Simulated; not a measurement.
# CrCN: a trial structure relaxed, part 2 of 2

Aim: relax a trial structure of CrCN and see where it ends.

DFT PBE, scalar-relativistic, plane waves, PAW. The steps go on from the part before.

**4. Full relaxation**

The end of the coarse run is made exact in the group found at a tolerance of 0.06 Å and reduced to its primitive cell.

Input file input.yaml:

```yaml
crystal:
  lattice:
    - [3.2238871761, 0.0, 0.0]
    - [-1.611943588, 2.7919681934, 0.0]
    - [0.0, 0.0, 2.8979302177]
  atoms:
    - { symbol: Cr, position: [0.3333333333, 0.6666666667, 0.0], spin: 0.53 }
    - { symbol: C, position: [0.6666666667, 0.3333333333, 0.0] }
    - { symbol: "N", position: [0.0, 0.0, 0.5] }
basis:
  ecutwfc: 420
kpoints:
  mp_grid: { grid: [18, 18, 16] }
hamiltonian:
  xc: pbe
scf:
  occupations: { method: gaussian, width: 0.1 }
output:
  forces: true
  stress: true
  eigenvalues: true
  populations: true
  write_density: true
  write_potential: true
  elf: true
  volumetric_format: npy
magnetization:
  spin_polarized: true
relax:
  adjacent_minimum: "off"
  f_tol: 0.01
  max_steps: 80
  cell: { stress_tol: 0.05 }
```

The run is started by

```
$ dft run input.yaml --threads 1 --pin off --max-ram 2560MiB --backend cpu --events-out ev --progress --plain --runs-dir out
```

Log (excerpt; [...] marks lines left out):

```text
Warning: RAYON_NUM_THREADS=1 ignored (pool sized by the plan → 1); use --threads N
[...]
Pseudopotentials: kind: paw
Pseudopotential: Cr, paw, valence charge 14, recommended cutoff 420 eV (normal), Cr.paw
Pseudopotential: C, paw, valence charge 4, recommended cutoff 420 eV (normal), C.paw
Pseudopotential: N, paw, valence charge 5, recommended cutoff 420 eV (normal), N.paw
Functional definition: PBE
[...]
Crystal: 3 atoms, lattice volume = 26.084 Å³
Basis set: ecut = 420 eV, 501 PW (Γ), exchange–correlation on 48×48×40 points (8 copies of the dense FFT grid, shifted against one another)
Bands: 16, of which v1, the nominal top of the filled ones, is band 12 counted from 1 (11 counted from 0)
Symmetry: 12 space group operations
Space group: P-6m2 (ITA 187), of the structure as read, at distance tolerance 3.0e-5 Å
Magnetic group: BNS 187.209 (UNI 1439), of the structure as read, at distance tolerance 3.0e-5 Å
[...]
  k-point 0 ↑: bands = ["-58.5039", "-29.8657", "-29.8219", "-29.8219", "-2.9712", "5.6544", "8.0961", "8.0961", "10.8464", "12.3911", "13.5204", "13.5204", "13.7644", "13.7644", "17.3510", "19.7556"]
[...]
--- Relaxed structure (3 steps of the walk, 3 accepted, 1 SCFs on fresh bases) ---
  F+E_penalty+E_count = -4008.17594433 eV   max|allowed force component| = 2.930e-16 eV/Å   (the final SCF, on the basis selected at the relaxed cell)
  cell:  # Å, volume = 26.0188 Å³
    - [3.217971153828402, -2.8814585354481342e-11, 0.0]
    - [-1.6089855768892467, 2.786844767875325, 0.0]
    - [0.0, 0.0, 2.901301399131151]
  atoms:
    - { symbol: Cr, position: [0.33333333333333326, 0.6666666666666666, 0.0] }
    - { symbol: C, position: [0.6666666666666666, 0.3333333333333333, 0.0] }
    - { symbol: N, position: [5.104794977047555e-35, -3.0658259867381154e-35, 0.49999999999999983] }
--- Löwdin populations: 3 sites ---
  site symbol       q [e]    m [muB]
     0     Cr     13.2048     0.3533
     1      C      4.2225    -0.0220
     2      N      5.4937     0.0349
  spilling = 0.003437 (of n_electrons = 23.000000)
```

Wall time 5.8 min (1 thread of Intel Xeon at 2.50GHz (Skylake/Cascade Lake), shared host); peak memory 0.64 GiB.

Step by step:

| step | energy from step 1 (eV/cell) | largest force component (eV/Å) | pressure (GPa) | volume (Å³) |
| --- | --- | --- | --- | --- |
| 1 | 0.0000 | 0.0000 | -0.80 | 26.08 |
| 2 | -0.0004 | 0.0000 | -0.42 | 26.05 |
| 3 | -0.0006 | 0.0000 | 0.00 | 26.02 |
| 4 | -0.0004 | 0.0000 | -0.02 | 26.02 |

Step 1 is the start. Step 4 repeats the geometry before it on a plane-wave basis chosen anew for that cell, so its energy need not be comparable with the rows above.

|  | before | after | change |
| --- | --- | --- | --- |
| a (Å) | 3.224 | 3.218 | -0.2 % |
| b (Å) | 3.224 | 3.218 | -0.2 % |
| c (Å) | 2.898 | 2.901 | +0.1 % |
| volume (Å³/atom) | 8.69 | 8.67 | -0.3 % |
| shortest distance (Å) | 1.861 | 1.858 | -0.2 % |
| space group (0.01 Å) | P-6m2 | P-6m2 | same |

Forces and stress were held to the start's 12 operations: a distortion of lower symmetry was not tested.

Site by site:

```csv
atom,moment in the atom's sphere (μB),Löwdin electrons
Cr1,0.28,13.20
C2,-0.01,4.22
N3,0.02,5.49
```

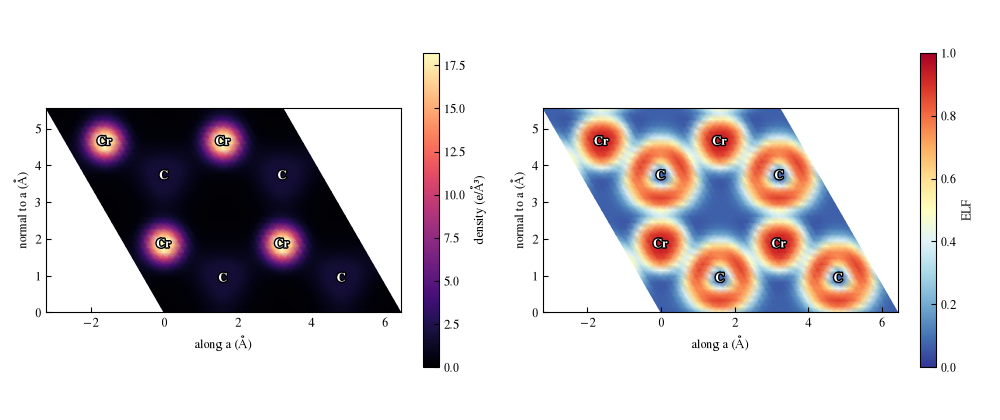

Density (left) and ELF (right) in a lattice plane of the grid's cell (edges 3.22 and 3.22 Å, at 0.000 of the third edge), which holds Cr and C. Only atoms in the plane are labelled; the density scale stops at 18.22 e/Å³. Both are smooth fields of the valence electrons: close to the nuclei they are not physical.

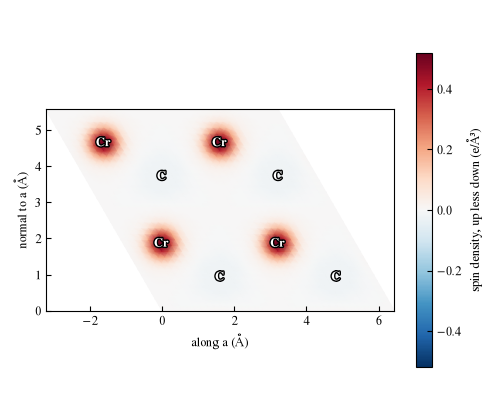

Spin density in a lattice plane of the grid's cell (edges 3.22 and 3.22 Å, at 0.000 of the third edge), which holds Cr and C.

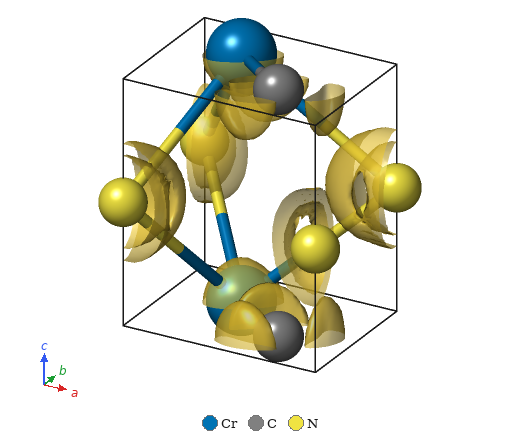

Surface of ELF = 0.79, drawn in one cell.

The highest ELF values outside the cores: 0.88 on the C–Cr line, 0.6 Å from C; 0.85 in the shell around N, 0.7 Å from N.

**5. Changed: ecutrho_ratio 4, mp_grid.grid [6, 6, 5]**

Input file input.yaml:

```yaml
crystal:
  lattice:
    - [3.2179711538, 0.0, 0.0]
    - [-1.6089855769, 2.7868447679, 0.0]
    - [0.0, 0.0, 2.9013013991]
  atoms:
    - { symbol: Cr, position: [0.3333333333, 0.6666666667, 0.0], spin: 0.53 }
    - { symbol: C, position: [0.6666666667, 0.3333333333, 0.0] }
    - { symbol: "N", position: [0.0, 0.0, 0.5] }
basis:
  ecutwfc: 420
  ecutrho_ratio: 4
kpoints:
  mp_grid: { grid: [6, 6, 5] }
hamiltonian:
  xc: pbe
scf:
  occupations: { method: gaussian, width: 0.1 }
output:
  forces: true
  eigenvalues: true
  stress: true
magnetization:
  spin_polarized: true
```

The run is started by

```
$ dft run input.yaml --threads 1 --pin off --max-ram 2560MiB --backend cpu --events-out ev --progress --plain --runs-dir out
```

Log (excerpt; [...] marks lines left out):

```text
Warning: RAYON_NUM_THREADS=1 ignored (pool sized by the plan → 1); use --threads N
[...]
[... 5 set-up lines as earlier in the session ...]
[...]
Crystal: 3 atoms, lattice volume = 26.019 Å³
Basis set: ecut = 420 eV, 501 PW (Γ), exchange–correlation on 48×48×40 points (8 copies of the dense FFT grid, shifted against one another)
Bands: 16, of which v1, the nominal top of the filled ones, is band 12 counted from 1 (11 counted from 0)
[... 2 set-up lines as earlier in the session ...]
Magnetic group: BNS 187.209 (UNI 1439), of the structure as read, at distance tolerance 3.0e-5 Å
[...]
Spin contamination: 0.0137 ħ² per cell (⟨S²⟩ above its minimum at these occupations)
Per-site moments (μB) at R_I (Å): [(0.531953642965045, 0.766382311163744), (-0.00960306681705951, 0.766382311163744), (0.05496166273228251, 0.9723253181224416)]
Free energy (F): -4008.170166 eV
[...]
E sigma→0 (E₀):  -4008.166693 eV
Entropy (-TS):   -0.006946 eV (-2.315 meV/atom)
Fermi energy:    13.609398 eV
[...]
--- Forces (eV/Å), atoms counted from 1 ---
  atom   1  Cr     0.00000000     0.00000000    -0.00000000
  atom   2  C      0.00000000    -0.00000000     0.00000000
  atom   3  N     -0.00000000     0.00000000    -0.00000000
[...]
--- Stress (GPa, compression-positive) ---
        1.306126       0.000000      -0.000000
        0.000000       1.306126      -0.000000
       -0.000000      -0.000000       0.782668
  P = ⅓ Tr σ = 1.1316 GPa (11.316 kbar)
--- Band table (eV; the first three rows and the last of 42) ---
  k-point 0 ↑: bands = ["-58.6143", "-30.0052", "-29.9170", "-29.9170", "-3.0014", "5.6216", "8.0610", "8.0610", "10.7890", "12.3018", "13.4987", "13.4987", "13.6242", "13.6242", "17.2880", "19.7018"]
[...]
```

Wall time 5 s (1 thread of Intel Xeon at 2.50GHz (Skylake/Cascade Lake), shared host); peak memory 0.32 GiB.

```csv
run,ending,energy change,pressure (GPa),gap (eV),abs. moment (μB),force (eV/Å),cycles,time
step 4,converged,0,0.0,0.00,0.41,0.00,-,5.8 min
variant,converged,+1.9 meV/atom,1.1,0.00,0.81,0.00,13,5 s
```

Changing the k-point mesh moves the energy by +1.9 meV/atom, and the pressure goes from 0.0 to 1.1 GPa and the absolute moment goes from 0.41 to 0.81 μB. Sampling errors of the energy have no fixed sign. The moments differ too, so a change of magnetic state is mixed in.

**6. Outcome**

What follows sums up all 2 parts. Changes of volume or cell count from the first structure of part 1.

```
                                                              quantity                                                                       value
                                symmetry at the end (tolerance 0.05 Å)                                                 space group P-6m2 (No. 187)
                                                     conventional cell  a = 3.218 Å, b = 3.218 Å, c = 2.901 Å, α = 90.00°, β = 90.00°, γ = 120.00°
                                                                volume                                                                8.67 Å³/atom
energy over the elements (uncorrected; H, N, O, F and Cl as molecules)                                                               +1.51 eV/atom
                                                       gap on the mesh                                                                none (metal)
                                                          total moment                                                                0.37 μB/cell
```

What this shows: The space group P-6m2 (No. 187) is kept, and the volume per atom shrinks by 17.8 % from the first guess. With a positive formation energy it can't be a ground state. No finished test with a distortion of lower symmetry is shown, so the end may be a saddle point. Other magnetic orders were not searched.
